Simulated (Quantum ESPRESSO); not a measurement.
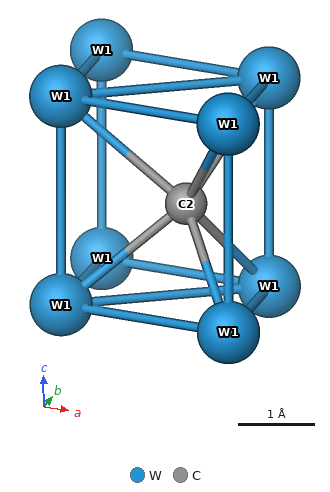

*The structure as given in the input (ball-and-stick view of the cell of the calculation, seen slightly off an axis; atoms are numbered from 1 in the order of the input).*

Relaxation of cell and atoms, with input and output: WC (part 1 of 3)

System: WC (2 atoms in the cell).
Method: Kohn-Sham DFT of a periodic cell, PBE, SG15 PBE 1.2, no spin polarisation (Quantum ESPRESSO 7.5).

The structure derives from an entry of the Crystallography Open Database.

## Output
```
This program is part of the open-source Quantum ESPRESSO suite
     for quantum simulation of materials; please cite
         "P. Giannozzi et al., J. Phys.:Condens. Matter 21 395502 (2009);
         "P. Giannozzi et al., J. Phys.:Condens. Matter 29 465901 (2017);
         "P. Giannozzi et al., J. Chem. Phys. 152 154105 (2020);
          URL
     in publications or presentations arising from this work. More details at

     Subspace diagonalization in iterative solution of the eigenvalue problem:
     a serial algorithm will be used

     G-vector sticks info
     --------------------
     sticks:   dense  smooth     PW     G-vecs:    dense   smooth      PW
     Sum         585     585    193                11091    11091    2057

     Using Slab Decomposition

     bravais-lattice index     =            0
     lattice parameter (alat)  =       5.4703  a.u.
     unit-cell volume          =     140.0444 (a.u.)^3
     number of atoms/cell      =            2
     number of atomic types    =            2
     number of electrons       =        32.00
     number of Kohn-Sham states=           24
     kinetic-energy cutoff     =      70.0000  Ry
     charge density cutoff     =     280.0000  Ry
     scf convergence threshold =      4.0E-10
     mixing beta               =       0.5000
     number of iterations used =            8  plain     mixing
     energy convergence thresh.=      1.0E-05
     force convergence thresh. =      4.0E-04
     press convergence thresh. =      3.0E-01
     Exchange-correlation= PBE
                           (   1   4   3   4   0   0   0)
     nstep                     =           40

     celldm(1)=   5.470322  celldm(2)=   0.000000  celldm(3)=   0.000000
     celldm(4)=   0.000000  celldm(5)=   0.000000  celldm(6)=   0.000000

     crystal axes: (cart. coord. in units of alat)
               a(1) = (   0.999972   0.001685   0.007223 )
               a(2) = (  -0.498526   0.876584  -0.004233 )
               a(3) = (   0.007049  -0.000700   0.975107 )

     reciprocal axes: (cart. coord. in units 2 pi/alat)
               b(1) = (  0.999119  0.568181 -0.006815 )
               b(2) = ( -0.001927  1.139700  0.000832 )
               b(3) = ( -0.007409  0.000739  1.025582 )

     PseudoPot. # 1 for W  read from file:
     W_ONCV_PBE-1.2.upf
     Pseudo is Norm-conserving, Zval = 28.0
     Generated using ONCVPSP code by D. R. Hamann
     Using radial grid of  602 points,  8 beta functions with:
                l(1) =   0
                l(2) =   0
                l(3) =   1
                l(4) =   1
                l(5) =   2
                l(6) =   2
                l(7) =   3
                l(8) =   3

     PseudoPot. # 2 for C  read from file:
     C_ONCV_PBE-1.2.upf
     Pseudo is Norm-conserving, Zval =  4.0
     Generated using ONCVPSP code by D. R. Hamann
     Using radial grid of  602 points,  4 beta functions with:
                l(1) =   0
                l(2) =   0
                l(3) =   1
                l(4) =   1

     atomic species   valence    mass     pseudopotential
     W                28.00   183.84000     W ( 1.00)
     C                 4.00    12.01100     C ( 1.00)

     No symmetry found

   Cartesian axes

     site n.     atom                  positions (alat units)
         1        W      tau(   1) = (   0.0000000   0.0000000   0.0000000  )
         2        C      tau(   2) = (   0.5039975   0.2929682   0.4909578  )

     number of k points=   148  Fermi-Dirac smearing, width (Ry)=  0.0037

     Number of k-points >= 100: set verbosity='high' to print them.

     Dense  grid:    11091 G-vectors     FFT dimensions: (  30,  30,  30)

     Initial potential from superposition of free atoms

     starting charge      31.9260, renormalised to      32.0000
     Starting wfcs are random

     Self-consistent Calculation

     iteration #  1     ecut=    70.00 Ry     beta= 0.50
     Davidson diagonalization with overlap
     ethr =  1.00E-02,  avg # of iterations =  8.5

     total energy              =    -555.15822244 Ry
     estimated scf accuracy    <       0.56356056 Ry

     iteration #  2     ecut=    70.00 Ry     beta= 0.50
     Davidson diagonalization with overlap
     ethr =  1.76E-03,  avg # of iterations =  2.1

     total energy              =    -555.32651027 Ry
     estimated scf accuracy    <       0.34567835 Ry

     iteration #  3     ecut=    70.00 Ry     beta= 0.50
     Davidson diagonalization with overlap
     ethr =  1.08E-03,  avg # of iterations =  1.3

     total energy              =    -555.38967494 Ry
     estimated scf accuracy    <       0.00289460 Ry

     iteration #  4     ecut=    70.00 Ry     beta= 0.50
     Davidson diagonalization with overlap
     ethr =  9.05E-06,  avg # of iterations =  3.8

     total energy              =    -555.39030189 Ry
     estimated scf accuracy    <       0.00016336 Ry

     iteration #  5     ecut=    70.00 Ry     beta= 0.50
     Davidson diagonalization with overlap
     ethr =  5.11E-07,  avg # of iterations =  2.2

     total energy              =    -555.39030354 Ry
     estimated scf accuracy    <       0.00002836 Ry

     iteration #  6     ecut=    70.00 Ry     beta= 0.50
     Davidson diagonalization with overlap
     ethr =  8.86E-08,  avg # of iterations =  1.2

     total energy              =    -555.39030490 Ry
     estimated scf accuracy    <       0.00000297 Ry

     iteration #  7     ecut=    70.00 Ry     beta= 0.50
     Davidson diagonalization with overlap
     ethr =  9.29E-09,  avg # of iterations =  2.0

     total energy              =    -555.39030528 Ry
     estimated scf accuracy    <       0.00000009 Ry

     iteration #  8     ecut=    70.00 Ry     beta= 0.50
     Davidson diagonalization with overlap
     ethr =  2.67E-10,  avg # of iterations =  2.0

     total energy              =    -555.39030529 Ry
     estimated scf accuracy    <       0.00000001 Ry

     iteration #  9     ecut=    70.00 Ry     beta= 0.50
     Davidson diagonalization with overlap
     ethr =  4.45E-11,  avg # of iterations =  2.0

     total energy              =    -555.39030529 Ry
     estimated scf accuracy    <          4.2E-09 Ry

     iteration # 10     ecut=    70.00 Ry     beta= 0.50
     Davidson diagonalization with overlap
     ethr =  1.32E-11,  avg # of iterations =  1.1

     End of self-consistent calculation

     Number of k-points >= 100: set verbosity='high' to print the bands.

     the Fermi energy is    30.5129 ev

!    total energy              =    -555.39030529 Ry
     estimated scf accuracy    <          1.4E-10 Ry
     smearing contrib. (-TS)   =      -0.00027302 Ry
     internal energy E=F+TS    =    -555.39003226 Ry

     The total energy is F=E-TS. E is the sum of the following terms:
     one-electron contribution =    -147.71727721 Ry
     hartree contribution      =     109.46067749 Ry
     xc contribution           =     -46.12478609 Ry
     ewald contribution        =    -471.00864646 Ry

     convergence has been achieved in  10 iterations

     Forces acting on atoms (cartesian axes, Ry/au):

     atom    1 type  1   force =     0.00077604   -0.00267589   -0.00015897
     atom    2 type  2   force =    -0.00077604    0.00267589    0.00015897

     Total force =     0.003947     Total SCF correction =     0.000010

     Computing stress (Cartesian axis) and pressure

          total   stress  (Ry/bohr**3)                   (kbar)     P=       57.65
   0.00051193  -0.00004370  -0.00031660           75.31       -6.43      -46.57
  -0.00004370   0.00009372   0.00003181           -6.43       13.79        4.68
  -0.00031660   0.00003181   0.00057003          -46.57        4.68       83.85

     BFGS Geometry Optimization
     Energy error            =      2.8E-03 Ry
     Gradient error          =      2.7E-03 Ry/Bohr
     Cell gradient error     =      8.4E+01 kbar

     number of scf cycles    =   1
     number of bfgs steps    =   0

     enthalpy           new  =    -555.3903052895 Ry

     new trust radius        =       0.0386277904 bohr
     new conv_thr            =       0.0000000004 Ry

     new unit-cell volume =    144.18604 a.u.^3 (    21.36617 Ang^3 )
     density =     15.22118 g/cm^3

CELL_PARAMETERS (bohr)
   5.539857751   0.003296321  -0.003216007
  -2.767058015   4.809392841   0.001913757
  -0.003160708   0.000360380   5.409857798

ATOMIC_POSITIONS (bohr)
W                0.0007901523       -0.0026831316       -0.0001695082
C                2.7685153228        1.6081918159        2.7035923214

     NEW-OLD atomic charge density approx. for the potential
     New effective cutoffs (rho, wfc):  278.18   69.64

     Self-consistent Calculation

     iteration #  1     ecut=    70.00 Ry     beta= 0.50
     Davidson diagonalization with overlap
     ethr =  1.00E-06,  avg # of iterations =  8.0

     total energy              =    -555.39072622 Ry
     estimated scf accuracy    <       0.00026579 Ry

     iteration #  2     ecut=    70.00 Ry     beta= 0.50
     Davidson diagonalization with overlap
     ethr =  8.31E-07,  avg # of iterations =  2.0

     total energy              =    -555.39075338 Ry
     estimated scf accuracy    <       0.00005077 Ry

     iteration #  3     ecut=    70.00 Ry     beta= 0.50
     Davidson diagonalization with overlap
     ethr =  1.59E-07,  avg # of iterations =  2.0

     total energy              =    -555.39076481 Ry
     estimated scf accuracy    <       0.00001613 Ry

     iteration #  4     ecut=    70.00 Ry     beta= 0.50
     Davidson diagonalization with overlap
     ethr =  5.04E-08,  avg # of iterations =  1.2

     total energy              =    -555.39076726 Ry
     estimated scf accuracy    <       0.00000043 Ry

     iteration #  5     ecut=    70.00 Ry     beta= 0.50
     Davidson diagonalization with overlap
     ethr =  1.34E-09,  avg # of iterations =  2.0

     total energy              =    -555.39076732 Ry
     estimated scf accuracy    <       0.00000002 Ry

     iteration #  6     ecut=    70.00 Ry     beta= 0.50
     Davidson diagonalization with overlap
     ethr =  5.45E-11,  avg # of iterations =  2.0

     total energy              =    -555.39076733 Ry
     estimated scf accuracy    <          1.4E-09 Ry

     iteration #  7     ecut=    70.00 Ry     beta= 0.50
     Davidson diagonalization with overlap
     ethr =  4.33E-12,  avg # of iterations =  2.0

     End of self-consistent calculation

     Number of k-points >= 100: set verbosity='high' to print the bands.

     the Fermi energy is    29.5619 ev

!    total energy              =    -555.39076733 Ry
     estimated scf accuracy    <          9.1E-11 Ry
     smearing contrib. (-TS)   =      -0.00028152 Ry
     internal energy E=F+TS    =    -555.39048581 Ry

     The total energy is F=E-TS. E is the sum of the following terms:
     one-electron contribution =    -154.62484640 Ry
     hartree contribution      =     111.73583037 Ry
     xc contribution           =     -46.05075341 Ry
     ewald contribution        =    -466.45071637 Ry

     convergence has been achieved in   7 iterations

     Forces acting on atoms (cartesian axes, Ry/au):

     atom    1 type  1   force =    -0.00032199    0.00127375    0.00008974
     atom    2 type  2   force =     0.00032199   -0.00127375   -0.00008974

     Total force =     0.001862     Total SCF correction =     0.000040

     Computing stress (Cartesian axis) and pressure

          total   stress  (Ry/bohr**3)                   (kbar)     P=      -58.52
  -0.00030792  -0.00001396   0.00002496          -45.30       -2.05        3.67
  -0.00001396  -0.00037167  -0.00000278           -2.05      -54.67       -0.41
   0.00002496  -0.00000278  -0.00051376            3.67       -0.41      -75.58

     Energy error            =      4.6E-04 Ry
     Gradient error          =      1.3E-03 Ry/Bohr
     Cell gradient error     =      7.6E+01 kbar

     number of scf cycles    =   2
     number of bfgs steps    =   1

     enthalpy           old  =    -555.3903052895 Ry
     enthalpy           new  =    -555.3907673265 Ry

     CASE: enthalpy          _new < enthalpy          _old

     new trust radius        =       0.0158654615 bohr
     new conv_thr            =            1.3E-11 Ry

     new unit-cell volume =    141.92057 a.u.^3 (    21.03046 Ang^3 )
     density =     15.46415 g/cm^3

CELL_PARAMETERS (bohr)
   5.520052747   0.001467311  -0.005688806
  -2.758748999   4.783236761   0.003343750
  -0.005321387   0.000545093   5.374203637

ATOMIC_POSITIONS (bohr)
W                0.0006562286       -0.0021332687       -0.0001236483
C                2.7571352435        1.5977962762        2.6845475128

     NEW-OLD atomic charge density approx. for the potential
     New effective cutoffs (rho, wfc):  281.39   70.44

     Self-consistent Calculation

     iteration #  1     ecut=    70.00 Ry     beta= 0.50
     Davidson diagonalization with overlap
     ethr =  1.00E-06,  avg # of iterations =  4.2

     total energy              =    -555.39122317 Ry
     estimated scf accuracy    <       0.00004561 Ry

     iteration #  2     ecut=    70.00 Ry     beta= 0.50
     Davidson diagonalization with overlap
     ethr =  1.43E-07,  avg # of iterations =  2.0

     total energy              =    -555.39122987 Ry
     estimated scf accuracy    <       0.00001108 Ry

     iteration #  3     ecut=    70.00 Ry     beta= 0.50
     Davidson diagonalization with overlap
     ethr =  3.46E-08,  avg # of iterations =  2.0

     total energy              =    -555.39123271 Ry
     estimated scf accuracy    <       0.00000191 Ry

     iteration #  4     ecut=    70.00 Ry     beta= 0.50
     Davidson diagonalization with overlap
     ethr =  5.97E-09,  avg # of iterations =  1.2

     total energy              =    -555.39123300 Ry
     estimated scf accuracy    <       0.00000006 Ry

     iteration #  5     ecut=    70.00 Ry     beta= 0.50
     Davidson diagonalization with overlap
     ethr =  1.97E-10,  avg # of iterations =  2.0

     total energy              =    -555.39123300 Ry
     estimated scf accuracy    <          2.7E-09 Ry

     iteration #  6     ecut=    70.00 Ry     beta= 0.50
     Davidson diagonalization with overlap
     ethr =  8.28E-12,  avg # of iterations =  2.0

     total energy              =    -555.39123300 Ry
     estimated scf accuracy    <          2.1E-10 Ry

     iteration #  7     ecut=    70.00 Ry     beta= 0.50
     Davidson diagonalization with overlap
     ethr =  6.52E-13,  avg # of iterations =  2.0

     total energy              =    -555.39123300 Ry
     estimated scf accuracy    <          9.2E-11 Ry

     iteration #  8     ecut=    70.00 Ry     beta= 0.50
     Davidson diagonalization with overlap
     ethr =  2.88E-13,  avg # of iterations =  2.0

     End of self-consistent calculation

     Number of k-points >= 100: set verbosity='high' to print the bands.

     the Fermi energy is    30.0815 ev

!    total energy              =    -555.39123300 Ry
     estimated scf accuracy    <          7.8E-13 Ry
     smearing contrib. (-TS)   =      -0.00028783 Ry
     internal energy E=F+TS    =    -555.39094518 Ry
```

Cost: the PBE cell relaxation behind this (2 atoms in its input) needed 2.6 min of wall time on one thread of AMD EPYC 9R45 (Zen 5). Launch command: `OMP_NUM_THREADS=1 pw.x -in pw.in > pw.out`. The host was shared with other jobs.
